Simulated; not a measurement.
# Charge state +1 of Mg_i (void) in AlN (P6_3mc), part 2 of 2

Wanted: the geometry of Mg_i (void) at charge +1 in AlN (P6_3mc), and the states that it brings. We take a cell of 72 host atoms with 1 Mg put in.

Plane-wave PAW DFT, r2SCAN; relaxation and single points of a defect supercell at fixed charge in a uniform background.

So far: The structure; Relaxing the atoms, r2SCAN.

### 2. Relaxing the atoms, r2SCAN (continued)

Level of this step: plane-wave PAW DFT, r2SCAN; relaxation of all atoms of a defect supercell at fixed charge in a uniform background; PAW set soft_1.

Step by step:

| step | energy less that of the first step (eV) | largest force component (eV/Å) |
| --- | --- | --- |
| 1 | 0.0000 | 7.4705 |
| 2 | -4.4671 | 3.9889 |
| 3 | -6.0468 | 1.8042 |
| 4 | -6.4098 | 0.5721 |
| 5 | -6.1002 | 1.3770 |
| 6 | -6.4838 | 0.1268 |
| 7 | -6.4885 | 0.0512 |
| 8 | -6.4888 | 0.0674 |
| 9 | -6.4851 | 0.0954 |
| 10 | -6.4876 | 0.0623 |
| 11 | -6.4895 | 0.0110 |

Relaxation steps 5, 9, 10 were tried and not accepted.

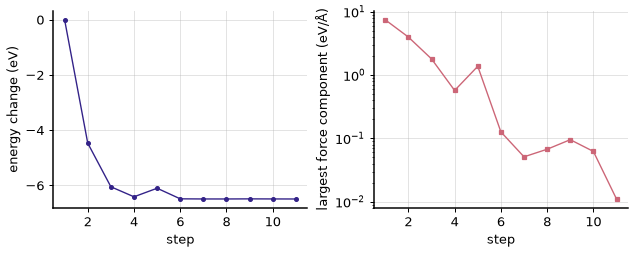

Energy and largest force along the relaxation.

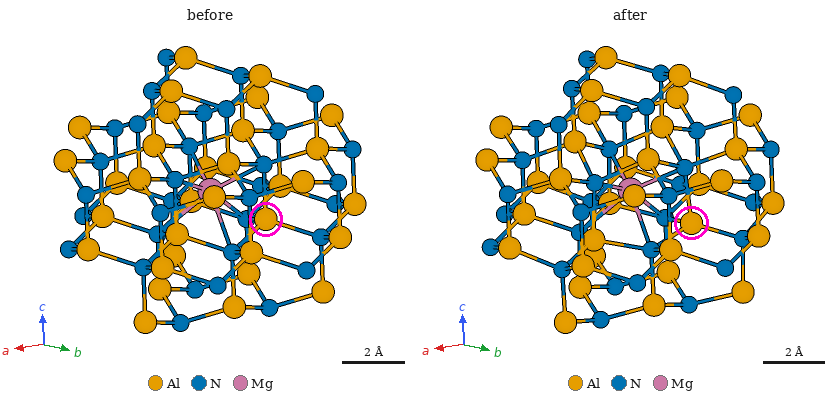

Before and after: the atoms that start within 5 Å of the centre. Al41, which moves most, is ringed if it is among them.

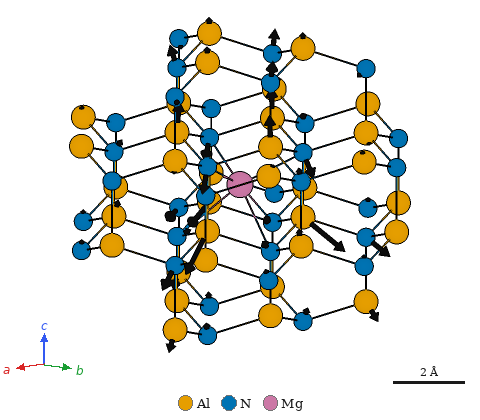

Displacements in the relaxation from the typed sites near the centre, exaggerated, the mean shift taken out; the longest in the cell stands for 0.27 Å.

The atoms that moved most (Å, from the sites as typed, ahead of the random displacement, the mean shift of all atoms taken out):

| atom | dx | dy | dz | length |
| --- | --- | --- | --- | --- |
| Al41 | -0.177 | 0.103 | -0.174 | 0.269 |
| Al65 | 0.178 | 0.102 | -0.172 | 0.268 |
| Al33 | -0.001 | -0.204 | -0.172 | 0.267 |
| N20 | 0.098 | 0.056 | -0.091 | 0.145 |
| N28 | 0.002 | -0.112 | -0.090 | 0.144 |
| N44 | -0.096 | 0.054 | -0.092 | 0.143 |
| Al66 | 0.000 | -0.009 | 0.137 | 0.137 |
| Al34 | 0.008 | 0.005 | 0.136 | 0.136 |

The largest force component ends at 0.0110 eV/Å, within the tolerance of 0.02 eV/Å. The energy fell by 6.49 eV, counted from the randomly displaced start.

Neighbours of Mg73 at the end:

| atom | distance (Å) |
| --- | --- |
| N43 | 2.017 |
| N67 | 2.017 |
| N35 | 2.018 |
| Al41 | 2.290 |
| Al65 | 2.293 |
| Al33 | 2.293 |
| N68 | 2.309 |
| N36 | 2.310 |
| N60 | 2.319 |

### 3. Single point

Defect states can disperse in a cell of this size, so the energy is taken again at a 2×2×2 shifted mesh, on the relaxed structure. This run also reports how far each state near the gap is spread, and the spin density at the nuclei.

The sampling is now a 2×2×2 shifted mesh.

The input, qp1_M1.point/input.yaml:

```yaml
crystal:
  checkpoint: "../qp1_M1.relax.run"
  host: checkpoint
total_charge: 1
basis:
  ecutwfc: 500
  xc_grid: 2
hamiltonian:
  xc: r2scan
  pseudopotentials: { kind: paw, paw: { folder: soft_1 } }
kpoints:
  mp_grid: { grid: [2, 2, 2], shift: [0.5, 0.5, 0.5] }
magnetization:
  spin_polarized: true
  initial_magnetization: 1
  spin_locking: { lock_magnetization: hard }
scf:
  occupations: { method: fermi_dirac, width: 0.01 }
  max_iter: 80
output:
  forces: true
  eigenvalues: true
  charged_corrections:
    epsilon: [4.49, 4.49, 4.72]
    static_epsilon: [8.15, 8.15, 9.65]
    defect_position: [0.666667, 0.666667, 0.345]
  eigenstates: { localisation: true }
  populations: true
  efg: {}
  band_densities: [{ bands: [v1, v1] }, { bands: [c1, c1] }]
  write_density: true
  write_potential: true
  volumetric_format: npy
  elf: true
checkpoint:
  read: "../qp1_M1.relax.run"
  write: "../qp1_M1.point.run"
  compress: false
  write_wavefunctions: false
  write_every: 100000
```

Started as:

```bash
$ dft run input.yaml --threads 4 --pin off --max-ram 7536MiB --backend cpu --events-out ev --progress --plain --runs-dir out
```

Numbers of over 12 decimals in the logs are rounded to 6 here.

Log:

```text
[...]
crystal.checkpoint: the structure is that of <dir>, a `relax` run, at its step 11: its result, under r2scan at a charge of 1 e; 73 atoms read, 0 with a starting moment; crystal.structure_sha256 for this input is
[...]
Crystal: 73 atoms, lattice volume = 748.907 Å³
Basis set: ecut = 500 eV, 18913 PW (Γ), exchange–correlation on 144×144×150 points (8 copies of the dense FFT grid, shifted against one another)
Bands: 222, of which v1, the nominal top of the filled ones, is band 149 counted from 1 (148 counted from 0)
Symmetry: 1 space group operations
[...]
k-points: 4 of 8 (time reversal used)
[...]
Stability of the state it starts from, as read at its close in the collinear treatment: not read, because the mixer in use, unlike msr1, does not test its closes by its own steps (another_mixer); its run was given moments
Starting moments: Σ|m| = 1 μB on 73 of 73 sites; this step starts from the density that it was given
[...]
SCF iter  10: F=-35354.427187 eV  HF=-35354.427187 eV  |F-HF|=1.75e-10  |Δ(HF+E_count)|=  6.04e-10  Δρ=3.68e-7 (↑3.68e-7 ↓3.53e-7)  dr2=2.47e-9  dr2_τ=2.97e-11  dr2_m=1.26e-10  M=1.000 μB ∫|m|=1.101 μB  ethr=5.74e-12  ⟨swp⟩=6.5  Hψ=7416  notcnv=0
SCF 1 converged in 10 iterations: F = -35354.427187 eV  dr2 = 2.47e-9
[...]
this state was not tested for a lower state beside it, because the mixer in use, unlike msr1, does not test its closes by its own steps (another_mixer; see scf.mixing.algorithm and scf.lower_state_search)
SCF converged after 10 iterations
Magnetization: 1.0000 μB (149.0000 up, 148.0000 down)
Absolute magnetization: 1.1021 μB (∫|ρ↑−ρ↓|, with the PAW one-centre terms)
[...]
Per-site moments (μB) at R_I (Å): [(-1.7182130734542403e-5, 0.771719), (0.000140182, 0.780071), (0.00301144, 0.776868), [... 70 left out ...]
Free energy (F): -35354.427187 eV
[...]
Internal energy: -35354.427187 eV  (E = F + TS)
E sigma→0 (E₀):  -35354.427187 eV
Fermi energy:    12.050682 (↑ 12.122012, ↓ 9.742389) eV
[...]
--- Forces (eV/Å), atoms counted from 1 ---
  atom   1  Al     0.03432353    -0.01321623    -0.03047667
  atom   2  Al    -0.03173921     0.02166256    -0.02435972
  [... 30 atoms left out ...]
  atom  33  Al     0.03861373    -0.00111864    -0.01956733
  [... 1 atom left out ...]
  atom  35  N      0.00152934     0.03649853     0.04062634
  atom  36  N     -0.03407526     0.01315777     0.01731761
  [... 4 atoms left out ...]
  atom  41  Al     0.03347590    -0.02930242    -0.01102370
  [... 1 atom left out ...]
  atom  43  N      0.04916209    -0.04695889     0.02177302
  [... 16 atoms left out ...]
  atom  60  N     -0.05786626     0.04283587     0.03494579
  [... 4 atoms left out ...]
  atom  65  Al     0.00398035    -0.03388633    -0.02308285
  [... 1 atom left out ...]
  atom  67  N     -0.02199935    -0.00107092     0.03669890
  atom  68  N     -0.03152004     0.02687583     0.01866070
  [... 4 atoms left out ...]
  atom  73  Mg     0.01595835    -0.01651549    -0.01952503
  max |Σ_I F_I| component: 5.74e-2 eV/Å
--- PAW observables at the nuclei: V_zz in 10²¹ V/m², potentials from the cell's mean, atoms counted from 1 ---
  [... 64 lines on atoms farther from the defect left out ...]
  atom  33  Al V_zz =    -4.257370   η = 0.2281   by run symmetry: allowed
            electrostatic potential = -1230.816150 V   contact ρ = 10108.820120 e/Å³   contact ρ_s (e/Å³): all electrons +0.177559, valence +0.176551
  [... 2 lines on atoms farther from the defect left out ...]
  atom  35  N  V_zz =    +0.661794   η = 0.4099   by run symmetry: allowed
[...]
atom  36  N  V_zz =    -1.068993   η = 0.5617   by run symmetry: allowed
[...]
atom  41  Al V_zz =    -4.321079   η = 0.2210   by run symmetry: allowed
[...]
atom  43  N  V_zz =    +0.681234   η = 0.4389   by run symmetry: allowed
[...]
atom  60  N  V_zz =    -1.085229   η = 0.5832   by run symmetry: allowed
[...]
atom  65  Al V_zz =    -4.263100   η = 0.2251   by run symmetry: allowed
[...]
atom  67  N  V_zz =    +0.670634   η = 0.4091   by run symmetry: allowed
[...]
atom  68  N  V_zz =    -1.069244   η = 0.5736   by run symmetry: allowed
[...]
atom  73  Mg V_zz =    +0.936242   η = 0.0160   by run symmetry: allowed
[...]
F Makov-Payne    = n/a  (the rows are of the electrons' constant alone; dft place-levels tells what screens the charge)
[...]
--- Band table (eV; the first three rows and the last of 8) ---
[...]
[... further k-points left out ...]
--- Löwdin populations: 73 sites ---
  site symbol       q [e]    m [muB]
     0     Al      1.8460     0.0021
     1     Al      1.8597     0.0018
  [... 30 atoms left out ...]
    32     Al      1.9527     0.0131
  [... 1 atom left out ...]
    34      N      6.1086     0.0568
    35      N      6.0835    -0.0002
  [... 4 atoms left out ...]
    40     Al      1.9526     0.0131
  [... 1 atom left out ...]
    42      N      6.1089     0.0580
  [... 16 atoms left out ...]
    59      N      6.0825    -0.0001
  [... 4 atoms left out ...]
    64     Al      1.9528     0.0133
  [... 1 atom left out ...]
    66      N      6.1087     0.0566
    67      N      6.0837    -0.0001
  [... 4 atoms left out ...]
    72     Mg      8.2738     0.0010
  spilling = 0.008695 (of n_electrons = 297.000000)
--- Band densities, each state counted as filled ---
  window                                       electrons  max residual (eV)  cut levels
  bands: [v1, v1]                    1.000000 + 1.000000             1.7e-4           0
  bands: [c1, c1]                    1.000000 + 1.000000             3.6e-4           0
```

The job ended after 3.5 min (4 threads of Arm Neoverse V2, shared host; peak memory 4.6 GiB).

Reading the cycles: dr2 is the Hartree energy of the density residual (eV), the measure of convergence; HF is the Harris–Foulkes estimate of the energy, which meets the free energy F at convergence.

Under r2SCAN at a 2×2×2 shifted mesh the largest force component on this structure is 0.06 eV/Å.

From eigenstates.tsv, first k-point; energies on the run's zero. The participation number counts the atoms that a state is spread over, of 73; bands count from 0.

| spin | band | energy (eV) | occupation | participation | largest share on | share |
| --- | --- | --- | --- | --- | --- | --- |
| down | 142 | 6.556 | 1.00 | 38.5 | N24 | 0.05 |
| down | 143 | 6.605 | 1.00 | 36.3 | N59 | 0.07 |
| down | 144 | 6.750 | 1.00 | 39.6 | N67 | 0.04 |
| down | 145 | 6.781 | 1.00 | 38.3 | N3 | 0.05 |
| down | 146 | 6.798 | 1.00 | 38.6 | N11 | 0.05 |
| down | 147 | 6.918 | 1.00 | 40.8 | N11 | 0.04 |
| down | 148 | 12.884 | 0.00 | 43.8 | Al58 | 0.05 |
| down | 149 | 12.980 | 0.00 | 66.4 | Al65 | 0.02 |
| down | 150 | 13.122 | 0.00 | 66.9 | N60 | 0.03 |
| down | 151 | 13.249 | 0.00 | 62.9 | Al66 | 0.04 |
| down | 152 | 13.328 | 0.00 | 63.6 | Al57 | 0.03 |
| up | 143 | 6.591 | 1.00 | 36.6 | N59 | 0.07 |
| up | 144 | 6.735 | 1.00 | 39.8 | N39 | 0.05 |
| up | 145 | 6.771 | 1.00 | 37.6 | N3 | 0.05 |
| up | 146 | 6.786 | 1.00 | 37.7 | N47 | 0.05 |
| up | 147 | 6.909 | 1.00 | 39.7 | N11 | 0.04 |
| up | 148 | 11.563 | 1.00 | 14.4 | Al34 | 0.12 |
| up | 149 | 12.951 | 0.00 | 66.4 | Al33 | 0.02 |
| up | 150 | 13.085 | 0.00 | 67.0 | Al9 | 0.02 |
| up | 151 | 13.170 | 0.00 | 69.4 | Al41 | 0.02 |
| up | 152 | 13.296 | 0.00 | 64.1 | Al25 | 0.03 |
| up | 153 | 13.342 | 0.00 | 65.4 | Al65 | 0.03 |

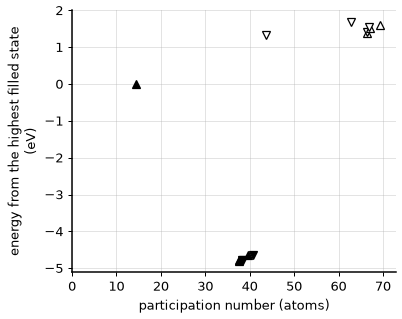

States next to the filling edge at the first k-point: energy against spread. Filled marks are occupied, open marks empty; triangles up and down are the spins.

Under r2SCAN at the first k-point of a 2×2×2 shifted mesh, the highest filled state is spin up, spread over 14 of 73 atoms, and the lowest empty one, 1.32 eV above it, is spin down, spread over 44 of 73 atoms.

Valence electrons by atom (Löwdin), nearest atoms first, with the excess over far atoms of the same element, which can also hold differences between inequivalent host sites (the log counts sites from 0):

| atom | distance from the centre (Å) | electrons | excess |
| --- | --- | --- | --- |
| Mg73 | 0.00 | 8.274 | - |
| N35 | 2.02 | 6.109 | 0.046 |
| N43 | 2.02 | 6.109 | 0.047 |
| N67 | 2.02 | 6.109 | 0.047 |
| Al41 | 2.29 | 1.953 | 0.100 |
| Al33 | 2.29 | 1.953 | 0.100 |
| Al65 | 2.29 | 1.953 | 0.100 |
| N36 | 2.31 | 6.084 | 0.021 |

The largest moments in the atoms' spheres: N43 0.05, N35 0.04, N67 0.04, N72 0.02, N40 0.02, N64 0.02 μB.

Isotropic hyperfine couplings from the contact spin densities (Fermi contact term with core polarisation, no dipolar part), the largest:

| atom | isotope | distance from the centre (Å) | contact spin density (e/Å³) | A (MHz) |
| --- | --- | --- | --- | --- |
| N43 | 14N | 2.02 | 1.01 | 48.4 |
| N67 | 14N | 2.02 | 1.00 | 47.9 |
| N35 | 14N | 2.02 | 0.997 | 47.7 |
| Al34 | 27Al | 2.45 | 0.262 | 45.3 |
| Al66 | 27Al | 2.45 | 0.262 | 45.2 |
| Al58 | 27Al | 2.45 | 0.258 | 44.6 |
| Al41 | 27Al | 2.29 | 0.180 | 31.1 |
| Al65 | 27Al | 2.29 | 0.180 | 31.0 |
| Al33 | 27Al | 2.29 | 0.178 | 30.7 |
| Al13 | 27Al | 5.44 | 0.167 | 28.9 |

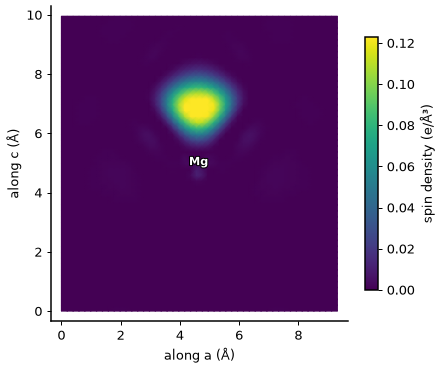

Spin density in the ac plane at fractional y = 0.667, through the centre, with atoms of Mg within 0.45 Å of it.

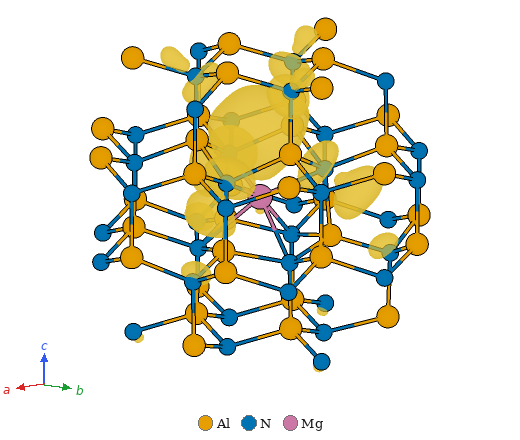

Surface of spin density = 0.0092 e/Å³, which holds about 70 % of the integral of its size. Atoms within 5.5 Å of the centre are drawn.

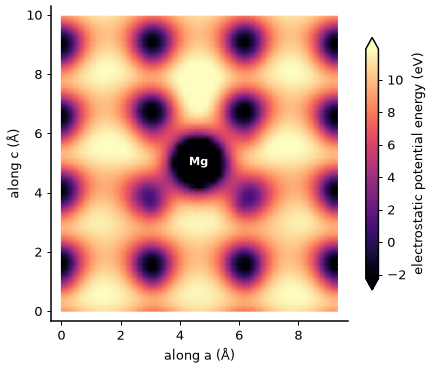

Electrostatic potential energy in the ac plane at fractional y = 0.667, through the centre, with atoms of Mg within 0.45 Å of it. With pseudopotentials it is smooth inside the atoms' cores, unlike the true potential.

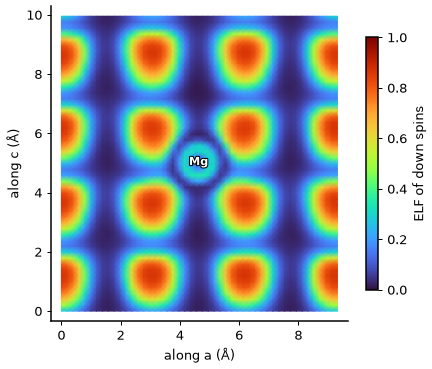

ELF of down spins in the ac plane at fractional y = 0.667, through the centre, with atoms of Mg within 0.45 Å of it. It is the smooth field of the valence electrons, not physical close to the nuclei.

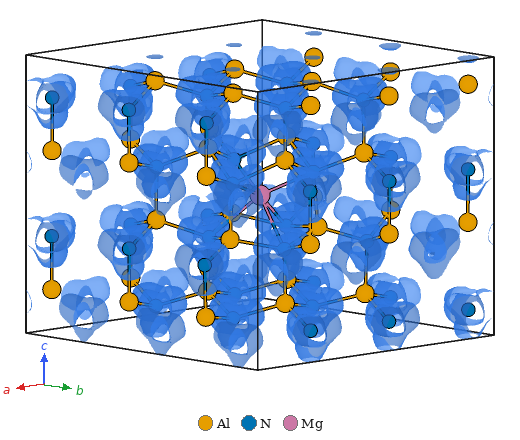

Surface of ELF of down spins = 0.81. Bonds to atoms that aren't drawn are left out.

From the caveats of place-levels on the r2SCAN run of this state at a 2×2×2 shifted mesh, each cut to its opening words:

- charge +1 (1 μB): it parts from the run at its places by a charge that spreads by about 1.8 Å along one vector (1.4 Å or more is wide), by the spins about the atoms, where the [...]
- charge +1 (1 μB): its displacements don't fall off away from the defect: farther atoms stand 0.037 Å off the host's places
- charge +1 (1 μB): flagged: stability check not made

### 4. Results

| Item | Value |
| --- | --- |
| charge | +1 |
| total moment | 1.00 μB, locked in the input |
| energy gained in the first finished relaxation of this state as set up | 6.49 eV, from the start as set up |
| largest displacement from the places given at the start | 0.27 Å |
| neighbours of Mg73 | N 2.02, N 2.02, N 2.02, Al 2.29, Al 2.29, Al 2.29, N 2.31, N 2.31, N 2.32 Å |
| highest filled state at the first k-point | spin up, spread over 14 of 73 atoms |
| lowest empty state at the first k-point | 1.32 eV above it, spin down, spread over 44 of 73 atoms |

In words: At charge +1 the cell relaxes by 6.49 eV from its start (a figure that depends in part on that start) in its first finished relaxation; after the last one (r2SCAN) atoms stand up to 0.27 Å from the places given at the start; at the first k-point the highest filled state is spread over 14 of 73 atoms and the lowest empty one lies 1.32 eV above it. place-levels (r2SCAN) holds charge +1 at 1 μB, and puts (+2/+1) at 4.45 eV and (+1/0) at 4.85 eV above the valence top, with a gap of 4.88 eV. The energy fell by 6.490 eV from the randomly displaced start; against the sites as typed, Al41 ends farthest off, by 0.27 Å, once the mean shift is taken out. Against a neutral run at the same places, place-levels reads the difference in charge as wide (1.81 Å where it is widest against the cell, wide from 1.40 Å); the carrier so read can be that of either run. Keep in mind: r2SCAN makes the gap too small and tends to spread out bound carriers.

[Logs are printed without paths, hosts, clocks, repeated set-up lines and the standing remarks that a program may print on its own settings, such as how far it seeks lower states.]

[Hosts, paths, dates, database ids (printed as entryN), source tags and the programs' standing remarks are cut or masked in the printed files.]

[A defect's name tells the site on which it was built; relaxed atoms can leave that site.]

[For some hosts the program warned that the k-mesh of the response run may be too coarse for force constants and the static dielectric constant; such warnings are not shown here.]
